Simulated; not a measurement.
## Run report: CH2AlSi, single-point calculation

The run: single-point calculation of CH2AlSi, multiplicity 2. Method and program: UKS B3LYP-D4/def2-TZVPP.

The geometry is a minimum found at another level. The geometry comes from this level: PBE0-D4/def2-TZVP.

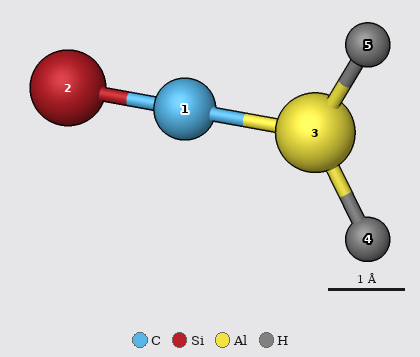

Fig. 1: The input geometry (ball-and-stick view, seen at a tilt; atoms are numbered from 1 in the order of the input). Sticks mark near contacts. Bond lengths as drawn: Al–C 1.90 Å, Al–H 1.59 Å and C–Si 1.70 Å.

### Input file
```yaml
crystal:
  periodic: [false, false, false]
  atoms:
    - {symbol: C, position_ang: [0.312585, -0.494363, 0.939026]}
    - {symbol: Si, position_ang: [0.794845, -1.254294, 2.385123]}
    - {symbol: Al, position_ang: [-0.224700, 0.355212, -0.675273]}
    - {symbol: H, position_ang: [-1.414066, -0.276922, -1.511983]}
    - {symbol: H, position_ang: [0.531335, 1.670367, -1.136883]}
basis:
  gaussian: {orbitals: def2-TZVPP}
magnetization: {spin_polarized: true, initial_magnetization: 1}
hamiltonian: {xc: {name: B3LYP}, dispersion: d4}
```

Run as:
```bash
dft run in.yaml --threads 2 --pin off --events-out ev --progress --plain --max-ram 4352MiB
```

### What the program printed
```
Functional definition: B3LYP
  name "B3LYP"
  cite "Stephens, Devlin, Chabalowski & Frisch, J. Phys. Chem. 98, 11623 (1994) doi:10.1021/j100096a001"
  cite "Becke, Phys. Rev. A 38, 3098 (1988) doi:10.1103/PhysRevA.38.3098"
  cite "Lee, Yang & Parr, Phys. Rev. B 37, 785 (1988) doi:10.1103/PhysRevB.37.785"
  cite "Vosko, Wilk & Nusair, Can. J. Phys. 58, 1200 (1980) doi:10.1139/p80-159"
  parameter a0 = 0.2
  parameter ax = 0.72
  parameter ac = 0.81
  exchange = (1 - a0 - ax)*slater_x + ax*b88_x + a0*exact_x
  correlation = (1 - ac)*vwn_rpa_c + ac*lyp_c
882 factors; their error is unknown
mean field evaluation 1: about -15522.0719 eV, gradient 5.9e1 eV
mean field evaluation 2: about -15415.3162 eV, gradient 1.1e2 eV
mean field evaluation 4: about -15534.8498 eV, gradient 2.5e1 eV
mean field evaluation 8: about -15542.2143 eV, gradient 2.7e-1 eV
mean field evaluation 16: about -15542.2333 eV, gradient 1.2e-3 eV
mean field evaluation 32: about -15542.0425 eV, gradient 2.7e0 eV
mean field -15542.23329565 eV, -571.1665387109 hartree, gradient 9.0e-6 eV, S^2 0.754189; 4 other end points of the search recorded, 0 dependent functions left out
reference -15542.23354288 eV, -571.1665477964 hartree; 18, 17 occupied and 125, 126 virtual orbitals, 882 factors
Total energy: -15542.40918457 eV, -571.1730025096 hartree
```

### Key numbers

```csv
quantity,value
outcome,converged
total energy,−15542.4092 eV
mean-field energy,−15542.2335 eV
dispersion energy,−0.1756 eV
⟨S²⟩,0.754
SCF solution under orbital rotations,stable
hardware,"2 threads of Arm Neoverse V1, 23 GiB of memory available, shared host"
wall time,7 s (CPU time 13 s)
peak memory,0.31 GiB
```
